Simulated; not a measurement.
# CaZrS3 (Pnma): converging the G0W0 gap, part 2 of 2

How do accuracy and time trade against each other in G0W0 on CaZrS3 (Pnma)?

G0W0 on LDA, plane waves, PAW. Known limits of the many-body steps: not at the basis limit; no spin-orbit coupling; coarse k mesh.

So far. Step 4 (873 empty bands, screening to 90 eV): Against the run with 2×2×2 mesh, 406 empty bands, screening to 54 eV, the gap moves by +0.05 eV.

**5. Changing the frequency model: 2×2×2 mesh, 406 empty bands, screening to 54 eV, plasmon pole**

A plasmon pole stands in for the full frequency dependence of the screening; this run shows what that costs in accuracy. Bands and cutoff differ from the step before, so it is read against an earlier run that matches them.

File input.yaml:

```yaml
crystal:
  lattice:
    - [7.082334, 0.0, 0.0]
    - [0.0, 9.662054, 0.0]
    - [0.0, 0.0, 6.5877]
  atoms:
    - { symbol: Ca, position: [0.09278, 0.25, 0.033387] }
    - { symbol: Ca, position: [0.40722, 0.75, 0.533387] }
    - { symbol: Ca, position: [0.59278, 0.25, 0.466613] }
    - { symbol: Ca, position: [0.90722, 0.75, 0.966613] }
    - { symbol: Zr, position: [0.0, 0.0, 0.5] }
    - { symbol: Zr, position: [0.5, 0.0, 0.0] }
    - { symbol: Zr, position: [0.5, 0.5, 0.0] }
    - { symbol: Zr, position: [0.0, 0.5, 0.5] }
    - { symbol: S, position: [0.190566, 0.56411, 0.816615] }
    - { symbol: S, position: [0.309434, 0.43589, 0.316615] }
    - { symbol: S, position: [0.690566, 0.93589, 0.683385] }
    - { symbol: S, position: [0.809434, 0.06411, 0.183385] }
    - { symbol: S, position: [0.809434, 0.43589, 0.183385] }
    - { symbol: S, position: [0.690566, 0.56411, 0.683385] }
    - { symbol: S, position: [0.309434, 0.06411, 0.316615] }
    - { symbol: S, position: [0.190566, 0.93589, 0.816615] }
    - { symbol: S, position: [0.965508, 0.25, 0.625417] }
    - { symbol: S, position: [0.534492, 0.75, 0.125417] }
    - { symbol: S, position: [0.465508, 0.25, 0.874583] }
    - { symbol: S, position: [0.034492, 0.75, 0.374583] }
kpoints:
  mp_grid: { grid: [2, 2, 2] }
hamiltonian:
  xc: lda
scf:
  occupations: { method: fixed }
gw:
  n_empty_bands: 406
  ecut_chi: 54
  qp_bands: [v4, c4]
  qp_kpoints: band_edges
  screening: { model: godby_needs }
```

Command:

```
dft run input.yaml --threads 24 --pin off --max-ram 82944MiB --backend cuda --events-out ev --progress --plain --runs-dir out --devices 1 --max-vram 78GiB
```

Numbers of over 12 decimals in the logs are rounded to 6 here.

What it wrote:

```text
GPUs: using 1 of 1 available (devices: 1).
[...]
Crystal: 20 atoms, lattice volume = 450.796 Å³
Basis set: ecut = 420 eV, 8793 PW (Γ)
Bands: 100, of which v1, the nominal top of the filled ones, is band 80 counted from 1 (79 counted from 0)
Symmetry: 8 space group operations
[...]
k-points: 8
[...]
1    82      8.5750    -9.3760    -4.6742   -15.0924  0.7795     9.6213     9.6172  root
     1    83      8.7531   -10.4545    -4.2958   -15.7652  0.7765     9.7725     9.7679  root
[...]
7    81      8.4521   -10.1849    -4.3194   -15.5142  0.7781     9.4681     9.4620  root
     7    82      8.4521   -10.1849    -4.3194   -15.5142  0.7781     9.4681     9.4620  root
     7    83      8.4521   -10.1849    -4.3194   -15.5142  0.7781     9.4681     9.4620  root
     7    84      8.4521   -10.1849    -4.3194   -15.5142  0.7781     9.4681     9.4620  root
[key lines of the parts left out:]
SCF converged after 7 iterations
```

The job ended after 9.3 s (1 × NVIDIA GB200 (shared by 2 runs) with 24 threads of Arm Neoverse V2, shared host; peak memory 2.3 GiB; 50 s of CPU time).

Numbers from this step:

* bands summed: 486
* plasmon-pole fit frequency: 22.12 eV
* RPA ε∞ on this mesh (eigenvalues): 11.66, 12.03, 14.76
* plane waves in the screening matrix: 393
* G0W0 gap on the mesh: 1.994 eV
* k of the valence top: 0, 0, 0
* k of the conduction bottom: 0, 0, 0
* starting gap on the mesh: 1.092 eV
* least direct G0W0 gap on the computed points: 1.994 eV

Against the run with 2×2×2 mesh, 406 empty bands, screening to 54 eV, the gap moves by +0.04 eV.

**6. Changing the files: 2×2×2 mesh, 406 empty bands, screening to 54 eV, hard PAW files**

Other atomic data (hard PAW) test the pseudisation: the cutoff goes from 420 to 520 eV, with the same valence electrons.

input.yaml: that of step 5 with these lines changed.

```diff
@@ -30,2 +30,3 @@
   xc: lda
+  pseudopotentials: { kind: paw, source: dft }
 scf:
@@ -37,2 +38,2 @@
   qp_kpoints: band_edges
-  screening: { model: godby_needs }
+  screening: { model: contour_deformation }
```

What it wrote:

```text
GPUs: using 1 of 1 available (devices: 1).
[...]
Crystal: 20 atoms, lattice volume = 450.796 Å³
Basis set: ecut = 520 eV, 12093 PW (Γ)
Bands: 100, of which v1, the nominal top of the filled ones, is band 80 counted from 1 (79 counted from 0)
Symmetry: 8 space group operations
[...]
k-points: 8
[...]
1    82      8.5803    -9.3801    -4.7687   -15.0978  0.7318     9.5761     9.5293  root
     1    83      8.7583   -10.4588    -4.3982   -15.7715  0.7267     9.7144     9.6727  root
[...]
7    81      8.4573   -10.1893    -4.4070   -15.5204  0.7317     9.4219     9.3815  root
     7    82      8.4573   -10.1893    -4.4070   -15.5204  0.7317     9.4219     9.3815  root
     7    83      8.4573   -10.1893    -4.4070   -15.5204  0.7317     9.4219     9.3815  root
     7    84      8.4573   -10.1893    -4.4070   -15.5204  0.7317     9.4219     9.3815  root
[key lines of the parts left out:]
SCF converged after 9 iterations
```

Elapsed: 8.1 s, on 1 × NVIDIA GB200 (shared by 2 runs) with 24 threads; peak memory 2.7 GiB; 24 s of CPU time.

This step gave:

| Quantity | Value |
| --- | --- |
| bands summed | 486 |
| RPA ε∞ on this mesh (eigenvalues) | 11.64, 12.01, 14.73 |
| plane waves in the screening matrix | 393 |
| G0W0 gap on the mesh | 1.954 eV |
| k of the valence top | 0, 0, 0 |
| k of the conduction bottom | 0, 0, 0 |
| starting gap on the mesh | 1.094 eV |
| least direct G0W0 gap on the computed points | 1.954 eV |

Against the run with 2×2×2 mesh, 406 empty bands, screening to 54 eV, the gap moves by −0.001 eV.

**7. Convergence and cost**

Times are wall times on 1 × NVIDIA GB200 (shared by 2 runs) with 24 threads of Arm Neoverse V2, shared host, good to a factor of about two.

```csv
mesh,files,frequency,bands summed,cutoff (eV),start (eV),G0W0 (eV),time,host memory (GiB)
2×2×2,default PAW,contour deformation,223,27,1.092,2.073,4.3 s,1.6
2×2×2,default PAW,contour deformation,486,54,1.092,1.955,6.3 s,2.3
2×2×2,default PAW,contour deformation,953,90,1.092,2.002,16 s,3.6
2×2×2,default PAW,plasmon pole,486,54,1.092,1.994,9.3 s,2.3
2×2×2,hard PAW,contour deformation,486,54,1.094,1.954,8.1 s,2.7
```

The parts of the quasiparticle energy at the two band edges (eV; QP = start + Σx + Σc − Vxc):

```csv
run,edge,start,Σx,Σc,Vxc,Z,QP
223 bands,valence top,6.74,-17.96,2.67,-15.77,0.75,7.22
223 bands,conduction bottom,7.83,-9.96,-3.91,-15.33,0.75,9.29
486 bands,valence top,6.74,-17.96,2.27,-15.77,0.73,6.82
486 bands,conduction bottom,7.83,-9.96,-4.43,-15.33,0.74,8.78
953 bands,valence top,6.74,-17.96,1.99,-15.77,0.73,6.54
953 bands,conduction bottom,7.83,-9.96,-4.66,-15.33,0.73,8.55
```

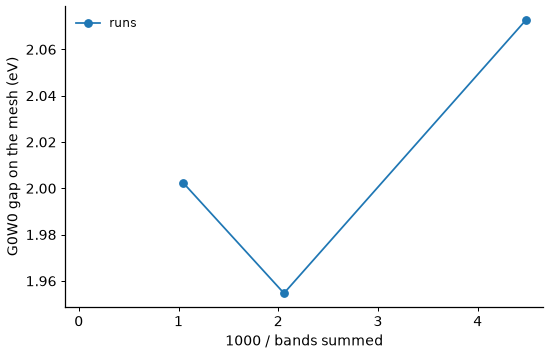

The gap against one over the number of bands.

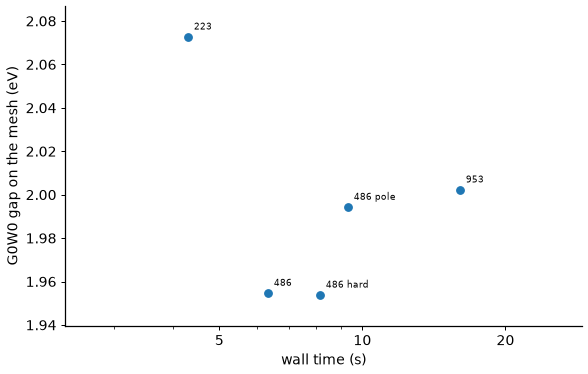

Result against wall time.

**8. What came out**

```json
{"223 bands, 27 eV": "2.073 eV", "486 bands, 54 eV": "1.955 eV", "953 bands, 90 eV": "2.002 eV", "mesh and start": "2×2×2, LDA"}
```

From 223 to 953 bands the gap moves by −0.07 eV while the time grows 3.7-fold. Σc changes by −0.68 eV at the valence top and −0.75 eV at the conduction bottom, so the levels themselves move more than the gap between them. The gap turns back along the series, so no limit is drawn from it. The plasmon-pole model gives +0.04 eV against contour deformation, 5 % of the correction, and saved no time in this program. Hard PAW files move the gap by −0.001 eV at equal bands and cutoff, +0.002 eV of it in the start. The 2×2×2 mesh is coarse for this cell (its supercell is 13 Å along the shortest edge). The RPA ε∞ on it, from the LDA start, is 11.56, 11.94 and 14.63; such meshes misread the long-range screening, most where the gap is narrow. The many-body steps are scalar-relativistic: spin-orbit coupling is not in them.

[Paths, hosts, dates, memory and timing lines, banners, echoed tables and standing remarks are left out of the program output.]

[Logs are printed without paths, hosts, clocks, repeated set-up lines and the standing remarks that a program may print on its own settings, such as how far it seeks lower states.]

[Runs of the session that timed out or met a known fault of the program may be left out.]

[Cells called generated may have been cut or substituted from an entry of the Crystallography Open Database or the Materials Project.]

[Hosts, paths, dates, database ids (printed as entryN), source tags and the programs' standing remarks are cut or masked in the printed files.]
